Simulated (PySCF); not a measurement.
# BLYP/def2-TZVPPD (core potential) run of CsNa (NaCs)

What is the vertical ionisation energy of CsNa (NaCs) at BLYP/def2-TZVPPD (core potential)? The job is set up through a Python script.

The calculation is run with PySCF 2.14.0.

3 further runs of the same task are left out: 3 set aside as unsound or not needed.

### Step 1. The molecule

CsNa: 2 atoms, total charge 0, spin state singlet. As SMILES, `[Na][Cs]`. Geometry: a GFN2-xTB relaxation, a rough one for these elements and not checked as a minimum.

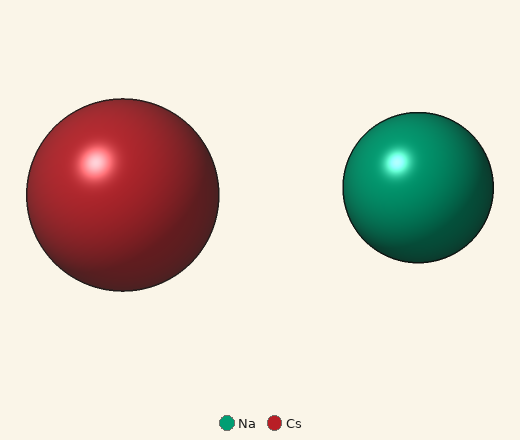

Viewed from a chosen angle; sodium teal, caesium red.

### Step 2. The energy at BLYP/def2-TZVPPD (core potential)

Input file input.py:

```python
from pyscf import gto, dft

molecule = gto.M(
    atom='''
Na     0.000000     0.000000     0.000000
Cs     0.000000     0.000000     6.399217
''',
    basis='def2-tzvppd',
    max_memory=1860,
    ecp={'Cs': 'def2-svp'},
    charge=0,
    verbose=3,
    unit='bohr',
)

ks = dft.RKS(molecule)
ks.xc = 'blyp'
ks.conv_tol = 1e-10
ks.grids.level = 5
ks.kernel()
if not ks.converged:
    ks = ks.newton().run(ks.mo_coeff, ks.mo_occ)

energy = ks.e_tot
print('Final energy', energy)
```

Command:

```
$ OMP_NUM_THREADS=1 python input.py
```

Output:

```text
converged SCF energy = -182.404913985304
Final energy -182.4049139853044
```

It took 8.7 s on 1 thread of Arm Neoverse V1, shared host; peak memory 0.33 GiB.

### Step 3. The doublet cation

Input file job.py:

```python
from pyscf import gto, dft

molecule = gto.Mole()
molecule.atom = '''
Na     0.000000     0.000000     0.000000
Cs     0.000000     0.000000     6.399217
'''
molecule.max_memory = 1860
molecule.spin = 1
molecule.verbose = 4
molecule.basis = 'def2-tzvppd'
molecule.ecp = {'Cs': 'def2-svp'}
molecule.charge = 1
molecule.unit = 'bohr'
molecule.build()

ks = dft.UKS(molecule)
ks.xc = 'blyp'
ks.grids.level = 5
ks.conv_tol = 1e-10
ks.kernel()
if not ks.converged:
    ks = ks.newton().run(ks.mo_coeff, ks.mo_occ)

energy = ks.e_tot
print(f'total energy: {energy:.8f} hartree')
```

Command:

```
$ OMP_NUM_THREADS=1 python job.py
```

Output:

```text
PySCF version 2.14.0

[INPUT] num. atoms = 2
[INPUT] num. electrons = 19
[INPUT] charge = 1
[INPUT] spin (= nelec alpha-beta = 2S) = 1
[INPUT] symmetry False subgroup None
[INPUT] Mole.unit = bohr
[INPUT] Symbol           X                Y                Z      unit          X                Y                Z       unit  Magmom
[INPUT]  1 Na     0.000000000000   0.000000000000   0.000000000000 AA    0.000000000000   0.000000000000   0.000000000000 Bohr   0.0
[INPUT]  2 Cs     0.000000000000   0.000000000000   3.386319804132 AA    0.000000000000   0.000000000000   6.399217000000 Bohr   0.0

nuclear repulsion = 15.4706427364473
number of shells = 26
number of NR pGTOs = 106
number of NR cGTOs = 74
basis = def2-tzvppd
ecp = {'Cs': 'def2-svp'}

******** <class 'pyscf.dft.uks.UKS'> ********
method = UKS
initial guess = minao
damping factor = 0
level_shift factor = 0
DIIS = <class 'pyscf.scf.diis.CDIIS'>
diis_start_cycle = 1
diis_space = 8
diis_damp = 0
SCF conv_tol = 1e-10
SCF conv_tol_grad = None
SCF max_cycles = 50
direct_scf = True
direct_scf_tol = 1e-13
number electrons alpha = 10  beta = 9
XC library pyscf.dft.libxc version 7.0.0
    S. Lehtola, C. Steigemann, M. J.T. Oliveira, and M. A.L. Marques.,  SoftwareX 7, 1–5 (2018)
XC functionals = blyp
    A. D. Becke.,  Phys. Rev. A 38, 3098 (1988)
    C. Lee, W. Yang, and R. G. Parr.,  Phys. Rev. B 37, 785 (1988)
    B. Miehlich, A. Savin, H. Stoll, and H. Preuss.,  Chem. Phys. Lett. 157, 200 (1989)
radial grids:
    Treutler-Ahlrichs [JCP 102, 346 (1995); DOI:10.1063/1.469408] (M4) radial grids

becke partition: Becke, JCP 88, 2547 (1988); DOI:10.1063/1.454033
pruning grids: <function nwchem_prune>
grids dens level: 5
symmetrized grids: False
atomic radii adjust function: <function treutler_atomic_radii_adjust>
small_rho_cutoff = 0
Set gradient conv threshold to 1e-05
tot grids = 91056
init E= -179.160454280279
[... the frontier-level lines of each cycle are left out ...]

cycle= 1 E= -182.202777261425  delta_E= -3.04  |g|= 0.203  |ddm|= 2.12
cycle= 2 E= -182.228783922165  delta_E= -0.026  |g|= 0.146  |ddm|= 1.93
cycle= 3 E= -182.242285815884  delta_E= -0.0135  |g|= 0.0184  |ddm|= 0.599
cycle= 4 E= -182.242422490077  delta_E= -0.000137  |g|= 0.00327  |ddm|= 0.0539
cycle= 5 E= -182.242426637999  delta_E= -4.15e-06  |g|= 0.000599  |ddm|= 0.0178
cycle= 6 E= -182.242426789147  delta_E= -1.51e-07  |g|= 7.8e-05  |ddm|= 0.00298
cycle= 7 E= -182.242426793271  delta_E= -4.12e-09  |g|= 3.72e-05  |ddm|= 0.00077
cycle= 8 E= -182.242426794325  delta_E= -1.05e-09  |g|= 8.42e-06  |ddm|= 0.000172
cycle= 9 E= -182.242426794395  delta_E= -6.92e-11  |g|= 6.09e-07  |ddm|= 6.56e-05
Extra cycle  E= -182.242426794395  delta_E= -3.41e-13  |g|= 5.72e-07  |ddm|= 7.82e-06
converged SCF energy = -182.242426794395  <S^2> = 0.7500732  2S+1 = 2.0000732
total energy: -182.24242679 hartree
```

Run time: 11 s. Hardware: 1 thread of Arm Neoverse V1, shared host; peak memory 0.34 GiB.

### Step 4. Outcome

Level: BLYP/def2-TZVPPD (core potential).

| quantity | value |
| --- | --- |
| singlet CsNa: total energy | -182.40491 Eh |
| singlet CsNa: dipole moment | 3.37 D |
| singlet CsNa: HOMO energy | -2.58 eV |
| singlet CsNa: LUMO energy | -1.48 eV |
| singlet CsNa: HOMO–LUMO gap | 1.09 eV |
| doublet cation: total energy | -182.24243 Eh |
| doublet cation: HOMO energy (highest over α and β) | -6.99 eV |
| doublet cation: LUMO energy (lowest over α and β) | -6.25 eV |
| doublet cation: ⟨S²⟩ | 0.750 |
| vertical ionisation energy (to the doublet cation) | 4.422 eV |

Removing an electron at fixed nuclei costs 4.42 eV (102 kcal/mol). −ε(HOMO) before ionisation, 2.58 eV, is 1.85 eV below this ionisation energy.
